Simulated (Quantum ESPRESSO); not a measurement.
# Energy-loss spectra of AlAs at finite momentum, part 2 of 2

What would EELS show for AlAs at finite q?

Quantum ESPRESSO 7.5; DFT, PBE, plane waves with norm-conserving potentials (PseudoDojo 0.4.1), scalar-relativistic, Liouville-Lanczos linear response at finite momentum transfer.

So far, centre of weight of the strongest loss peak in the window (eV): step 4 (loss function, TDDFT) 15.8.

## (5) Loss at larger momentum

The inverse dielectric function at finite momentum is what electrons and inelastic X-rays measure.

Input file eels.in:

```
&lr_input
  prefix = 'x'
  outdir = './tmp'
  restart = .false.
/
&lr_control
  calculator = 'lanczos'
  itermax = 400
  q1 = 0.19112
  q2 = 0.0
  q3 = 0.0
  approximation = 'TDDFT'
  pseudo_hermitian = .true.
/
```

Input file spectrum.in:

```
&lr_input
  prefix = 'x'
  outdir = './tmp'
  eels = .true.
  itermax0 = 400
  itermax = 20000
  extrapolation = 'osc'
  epsil = 0.03675
  units = 1
  start = 0.0
  end = 40
  increment = 0.08
/
```

Run with:

```sh
> mpirun -n 4 turbo_eels.x -nk 4 -in eels.in
> turbo_spectrum.x -in spectrum.in
```

The program printed:

```text
[banner, memory and clock lines left out]

     IMPORTANT: XC functional enforced from input :
     Exchange-correlation= PBE
                           (   1   4   3   4   0   0   0)
     Any further DFT definition will be discarded

     G-vector sticks info

     I. Timrov, N. Vast, R. Gebauer, and S. Baroni,
     Electron energy loss and inelastic x-ray scattering cross sections
     from time-dependent density-functional perturbation theory
     Phys. Rev. B 88, 064301 (2013); ibid. 91, 139901 (2015).

     I. Timrov, N. Vast, R. Gebauer, and S. Baroni,
[...]
Lanczos iteration:    399
     alpha(00000399)=  0.000000
     beta (00000399)= 35.924611
     gamma(00000399)= 35.924611
     z1=       1  0.000000000000000E+00  0.000000000000000E+00

     Lanczos iteration:    400
     alpha(00000400)=  0.000000
     beta (00000400)= 36.011194
     gamma(00000400)= 36.011194
     z1=       1 -0.278989425906955E-02 -0.728005039945753E-13
     End of Lanczos iterations

     Finished linear response calculation...

                                        0.00s GPU  (     200 calls)
                                        0.00s GPU  (   11400 calls)

     US routines

     EELS routines
                                        0.00s GPU  (     200 calls)
```

Elapsed: 14 min, on 4 MPI ranks of Arm Neoverse V1, shared host; peak memory 0.33 GiB; 56 min of CPU time.

This step gave:

| Quantity | Value |
| --- | --- |
| f-sum rule violated by | 61.87 % |
| centre of weight of the strongest loss peak in the window | 16.07 eV |

|q| = 0.30 Å⁻¹. The momentum lies along (1.00, 0.00, 0.00). Loss function −Im 1/ε(q,E), q = 0.30 Å⁻¹ against energy loss; read off at these points:

```
energy loss (eV)  loss function −Im 1/ε(q,E), q = 0.30 Å⁻¹
            0.00                                         0
            2.50                                    0.0125
            5.00                                    0.0624
            7.50                                     0.170
           10.00                                     0.360
           12.50                                     0.994
           15.00                                      2.38
           16.16                                      2.84
           17.50                                      2.20
           20.00                                     0.805
           22.50                                     0.379
           25.00                                     0.195
           27.50                                    0.0950
           30.00                                    0.0491
           32.50                                    0.0332
           35.00                                    0.0324
           37.50                                    0.0454
           40.00                                    0.0628
```

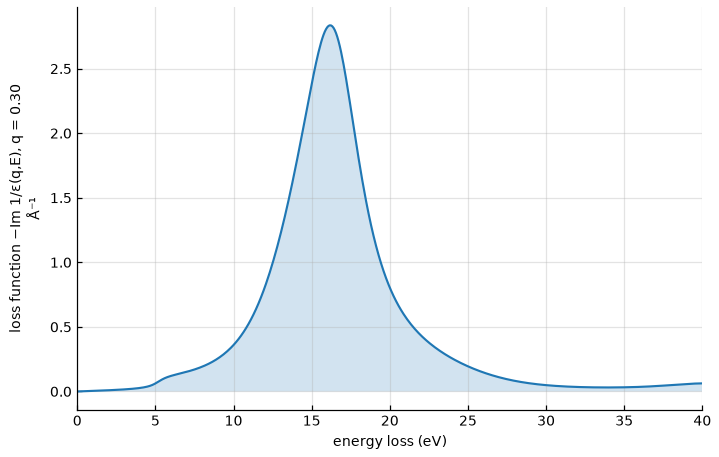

Loss function −Im 1/ε(q,E), q = 0.30 Å⁻¹ against energy loss.

The centre of weight of the strongest loss peak goes from 15.8 to 16.1 eV, at about the same cost.

## (6) Loss at larger momentum

eels.in, as its differences from that of step 5:

```diff
@@ -8,3 +8,3 @@
   itermax = 400
-  q1 = 0.19112
+  q1 = 0.28668
   q2 = 0.0
```

spectrum.in is that of step 5.

The program printed:

```text
[banner, memory and clock lines left out]

     IMPORTANT: XC functional enforced from input :
     Exchange-correlation= PBE
                           (   1   4   3   4   0   0   0)
     Any further DFT definition will be discarded

     G-vector sticks info

     I. Timrov, N. Vast, R. Gebauer, and S. Baroni,
     Electron energy loss and inelastic x-ray scattering cross sections
     from time-dependent density-functional perturbation theory
     Phys. Rev. B 88, 064301 (2013); ibid. 91, 139901 (2015).

     I. Timrov, N. Vast, R. Gebauer, and S. Baroni,
[...]
Lanczos iteration:    399
     alpha(00000399)=  0.000000
     beta (00000399)= 35.980362
     gamma(00000399)= 35.980362
     z1=       1  0.000000000000000E+00  0.000000000000000E+00

     Lanczos iteration:    400
     alpha(00000400)=  0.000000
     beta (00000400)= 36.055826
     gamma(00000400)= 36.055826
     z1=       1 -0.413677397113019E-02 -0.574112121504069E-13
     End of Lanczos iterations

     Finished linear response calculation...

                                        0.00s GPU  (     200 calls)
                                        0.00s GPU  (   11400 calls)

     US routines

     EELS routines
                                        0.00s GPU  (     200 calls)
```

Wall time 14 min (4 MPI ranks); peak memory 0.33 GiB; 57 min of CPU time.

Numbers from this step:

* f-sum rule violated by: 61.94 %
* centre of weight of the strongest loss peak in the window: 16.44 eV

|q| = 0.45 Å⁻¹. The momentum lies along (1.00, 0.00, 0.00). Table of loss function −Im 1/ε(q,E), q = 0.45 Å⁻¹ by energy loss; read off at these points:

```
energy loss (eV)  loss function −Im 1/ε(q,E), q = 0.45 Å⁻¹
            0.00                                         0
            2.50                                    0.0121
            5.00                                    0.0563
            7.50                                     0.171
           10.00                                     0.378
           12.50                                      1.01
           15.00                                      1.94
           16.72                                      2.56
           17.50                                      2.32
           20.00                                     0.936
           22.50                                     0.430
           25.00                                     0.204
           27.50                                    0.0996
           30.00                                    0.0543
           32.50                                    0.0370
           35.00                                    0.0351
           37.50                                    0.0469
           40.00                                    0.0635
```

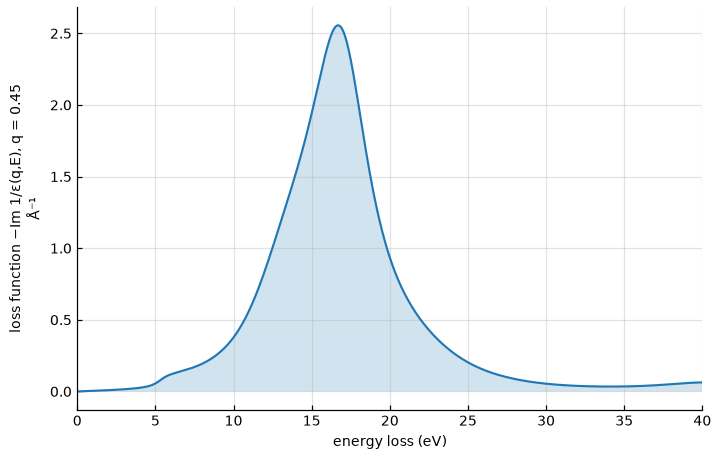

Loss function −Im 1/ε(q,E), q = 0.45 Å⁻¹ against energy loss.

The centre of weight of the strongest loss peak goes from 15.8 to 16.4 eV, at about the same cost.

## (7) Loss at larger momentum

eels.in, as its differences from that of step 6:

```diff
@@ -8,3 +8,3 @@
   itermax = 400
-  q1 = 0.28668
+  q1 = 0.38224
   q2 = 0.0
```

spectrum.in is that of step 6.

The program printed:

```text
[banner, memory and clock lines left out]

     IMPORTANT: XC functional enforced from input :
     Exchange-correlation= PBE
                           (   1   4   3   4   0   0   0)
     Any further DFT definition will be discarded

     G-vector sticks info

     I. Timrov, N. Vast, R. Gebauer, and S. Baroni,
     Electron energy loss and inelastic x-ray scattering cross sections
     from time-dependent density-functional perturbation theory
     Phys. Rev. B 88, 064301 (2013); ibid. 91, 139901 (2015).

     I. Timrov, N. Vast, R. Gebauer, and S. Baroni,
[...]
Lanczos iteration:    399
     alpha(00000399)=  0.000000
     beta (00000399)= 35.874019
     gamma(00000399)= 35.874019
     z1=       1  0.000000000000000E+00  0.000000000000000E+00

     Lanczos iteration:    400
     alpha(00000400)=  0.000000
     beta (00000400)= 36.063460
     gamma(00000400)= 36.063460
     z1=       1 -0.557702092092140E-02 -0.400761543362885E-13
     End of Lanczos iterations

     Finished linear response calculation...

                                        0.00s GPU  (     200 calls)
                                        0.00s GPU  (   11400 calls)

     US routines

     EELS routines
                                        0.00s GPU  (     200 calls)
```

The job ended after 14 min (4 MPI ranks; peak memory 0.33 GiB).

This step gave:

```
f-sum rule violated by                                    : 62 %
centre of weight of the strongest loss peak in the window : 16.98 eV
```

|q| = 0.60 Å⁻¹. The momentum lies along (1.00, 0.00, 0.00). Table of loss function −Im 1/ε(q,E), q = 0.60 Å⁻¹ by energy loss; read off at these points:

```
energy loss (eV)  loss function −Im 1/ε(q,E), q = 0.60 Å⁻¹
             0.0                                         0
             2.0                                   0.00888
             4.0                                    0.0250
             6.0                                     0.120
             8.0                                     0.191
            10.0                                     0.385
            12.0                                     0.859
            14.0                                      1.31
            16.0                                      1.90
            17.3                                      2.27
            18.0                                      2.13
            20.0                                      1.14
            22.0                                     0.594
            24.0                                     0.310
            26.0                                     0.166
            28.0                                    0.0974
            30.0                                    0.0625
            32.0                                     0.045
            34.0                                    0.0387
            36.0                                    0.0414
            38.0                                    0.0532
            40.0                                    0.0646
```

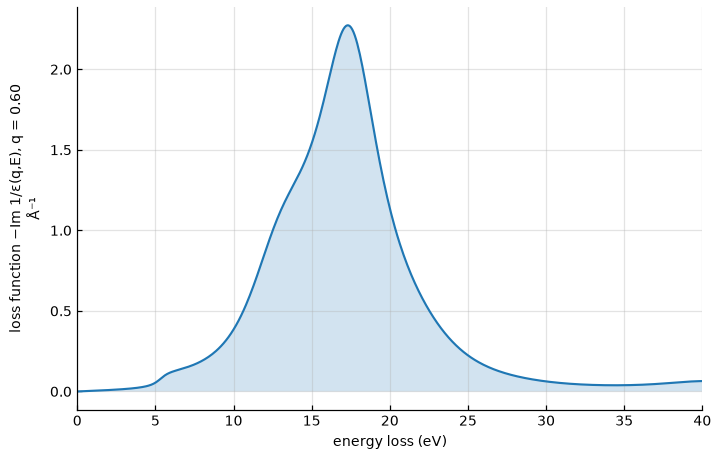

Loss function −Im 1/ε(q,E), q = 0.60 Å⁻¹ against energy loss.

The centre of weight of the strongest loss peak goes from 15.8 to 17.0 eV, at about the same cost.

## (8) Loss at larger momentum

eels.in, as its differences from that of step 7:

```diff
@@ -8,3 +8,3 @@
   itermax = 400
-  q1 = 0.38224
+  q1 = 0.4778
   q2 = 0.0
```

spectrum.in is that of step 7.

The program printed:

```text
[banner, memory and clock lines left out]

     IMPORTANT: XC functional enforced from input :
     Exchange-correlation= PBE
                           (   1   4   3   4   0   0   0)
     Any further DFT definition will be discarded

     G-vector sticks info

     I. Timrov, N. Vast, R. Gebauer, and S. Baroni,
     Electron energy loss and inelastic x-ray scattering cross sections
     from time-dependent density-functional perturbation theory
     Phys. Rev. B 88, 064301 (2013); ibid. 91, 139901 (2015).

     I. Timrov, N. Vast, R. Gebauer, and S. Baroni,
[...]
Lanczos iteration:    399
     alpha(00000399)=  0.000000
     beta (00000399)= 35.830910
     gamma(00000399)= 35.830910
     z1=       1  0.000000000000000E+00  0.000000000000000E+00

     Lanczos iteration:    400
     alpha(00000400)=  0.000000
     beta (00000400)= 36.068988
     gamma(00000400)= 36.068988
     z1=       1 -0.711223871946622E-02 -0.244685117978781E-13
     End of Lanczos iterations

     Finished linear response calculation...

                                        0.00s GPU  (     200 calls)
                                        0.00s GPU  (   11400 calls)

     US routines

     EELS routines
                                        0.00s GPU  (     200 calls)
```

It took 14 min on 4 MPI ranks; peak memory 0.33 GiB.

Numbers from this step:

```
f-sum rule violated by                                    : 62.12 %
centre of weight of the strongest loss peak in the window : 17.60 eV
```

|q| = 0.75 Å⁻¹. The momentum lies along (1.00, 0.00, 0.00). Loss function −Im 1/ε(q,E), q = 0.75 Å⁻¹ against energy loss; read off at these points:

```
energy loss (eV)  loss function −Im 1/ε(q,E), q = 0.75 Å⁻¹
            0.00                                         0
            2.50                                    0.0112
            5.00                                    0.0555
            7.50                                     0.165
           10.00                                     0.378
           12.50                                     0.952
           15.00                                      1.24
           17.50                                      1.94
           18.00                                      2.00
           20.00                                      1.38
           22.50                                     0.618
           25.00                                     0.265
           27.50                                     0.130
           30.00                                    0.0746
           32.50                                    0.0499
           35.00                                    0.0441
           37.50                                    0.0534
           40.00                                    0.0661
```

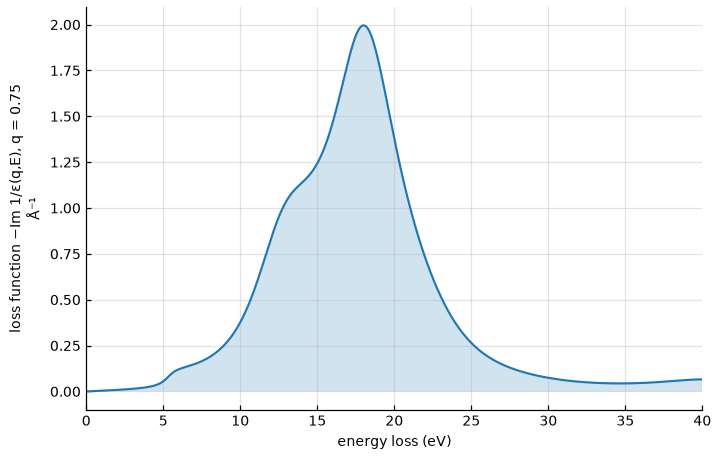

Loss function −Im 1/ε(q,E), q = 0.75 Å⁻¹, plotted against energy loss.

The centre of weight of the strongest loss peak goes from 15.8 to 17.6 eV, at about the same cost.

## (9) Results

```json
{
  "centre of weight of the strongest loss peak in the window (loss function, TDDFT, q = 0.15 per Å)": "15.8 eV",
  "centre of weight of the strongest loss peak in the window (loss at larger momentum, q = 0.30 per Å)": "16.1 eV",
  "centre of weight of the strongest loss peak in the window (loss at larger momentum, q = 0.45 per Å)": "16.4 eV",
  "centre of weight of the strongest loss peak in the window (loss at larger momentum, q = 0.60 per Å)": "17.0 eV",
  "centre of weight of the strongest loss peak in the window (loss at larger momentum, q = 0.75 per Å)": "17.6 eV"
}
```

In words: The centre of weight of the loss peak moves most in “loss at larger momentum” (+11 %), “loss at larger momentum” (+7 %) and “loss at larger momentum” (+4 %). At q = 0.15 Å⁻¹ the loss function has distinct maxima near 15.8 eV. Heights and fine structure depend on the k-mesh and the broadening typed, and on the length of the Lanczos chain. The window ends at 40 eV, and stronger loss can lie above it. Excitons are missing, and the PBE gap shifts the onset of loss.

[Machine, clock, banner and «Message from routine» lines are left out of the logs.]

[Logs are printed without paths, hosts, clocks, repeated set-up lines and the standing remarks that a program may print on its own settings, such as how far it seeks lower states.]

[Hosts, paths, dates, database ids (printed as entryN), source tags and the programs' standing remarks are cut or masked in the printed files.]
